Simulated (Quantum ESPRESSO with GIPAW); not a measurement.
# ¹⁹F powder pattern of MgF₂ at rest

Sellaite (MgF₂) in the tetragonal space group P4₂/mnm. Shieldings were computed by the GIPAW method with PBEsol in Quantum ESPRESSO, after the atoms had been relaxed in the given cell. Shifts (zero: CFCl₃) follow from the shieldings by a line fitted to 13 measured values of other solids, which scatter about it by 7.0 ppm. The plot shows what the F site would give in a powder that doesn't spin, from the shielding tensor alone; couplings to other nuclei are left out, and 0.76 ppm of broadening is added. The tensor is scaled by the slope of the line, as the shift is.

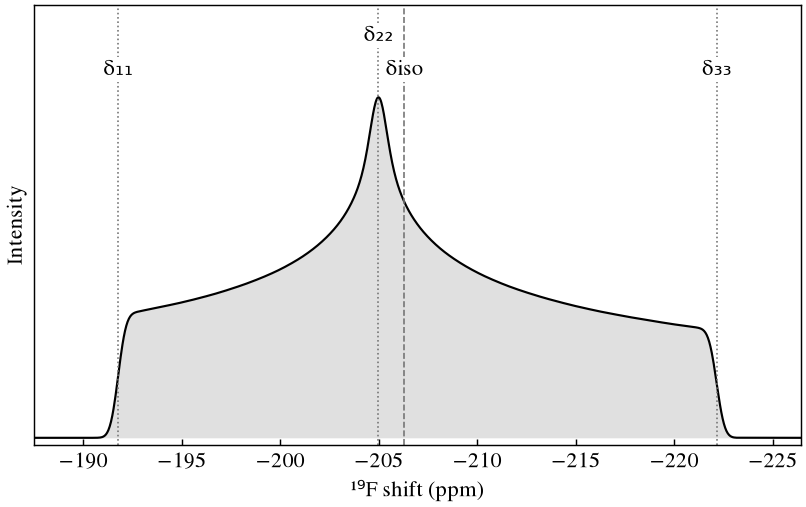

Each F atom has three Mg at 1.98 to 2.00 Å. The pattern's two ends give δ₁₁ = −191.8 ppm and δ₃₃ = −222.2 ppm, its peak δ₂₂ = −205.0 ppm. The span is 30.4 ppm. Fast spinning at the magic angle would gather all this into one line at the mean, −206.3 ppm.

Measured cost of this study's runs, whether or not they are used above (PBEsol, MgF2, 6 atoms, k-mesh 4×4×6, cutoff 65 Ry), all on 4 MPI ranks of Arm Neoverse V1, shared host:

| program | run | wall time |
| --- | --- | --- |
| Quantum ESPRESSO's pw.x | SCF | 13 s |
| Quantum ESPRESSO's gipaw.x | NMR shieldings | 4.2 min |

Each time is that of one step. Some steps read the files of earlier runs, which need not all be listed here.

[This study's Quantum ESPRESSO runs used a patched development version (8.0dev).]
